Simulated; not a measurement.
# Spin waves in SrCoO₃

SrCoO₃ in the cubic space group Pm3̄m; a = 3.829 Å. Magnons computed with PBEsol with a Hubbard term (U − J = 3.5 eV on Co, a chosen value on which the result depends), from exchange couplings between the atomic moments.

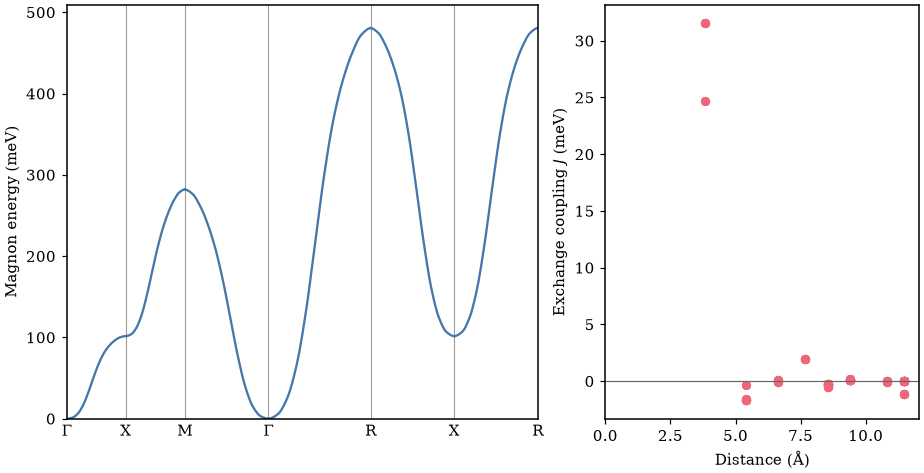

The order computed is ferromagnetic, with moments of 2.15 μB on Co. It is the lowest of the few orders that were tried for this material, which needn't be the order found in nature. The one branch reaches up to 480.6 meV, at R. From Γ towards X the energy starts as the square of the wavevector, as it should in a ferromagnet. The right-hand panel shows the strongest couplings. The largest, 31.5 meV between Co atoms 3.83 Å apart, favours parallel moments. Energies are minus the sum of J e·e′ over all pairs, each counted twice, with unit vectors e. The energy of a magnon is set by couplings divided by the moment that turns. Here that is 2.7 μB an atom, more than the 2.1 μB inside the region counted as the atom: part of the spin density lies outside it. Spin–orbit coupling, which would open a small gap at Γ, and the damping by electron–hole excitations are left out. In a metal that damping can wash out the upper part of the spectrum.

Run time: 4.4 min on 4 threads of Arm Neoverse V2, shared host (SCF, exchange couplings and bands, from a saved state, PBEsol+U, spin-polarised, SrCoO3, 5 atoms, k-mesh 8×8×8, cutoff 420 eV). The earlier runs whose files it reads are not counted.
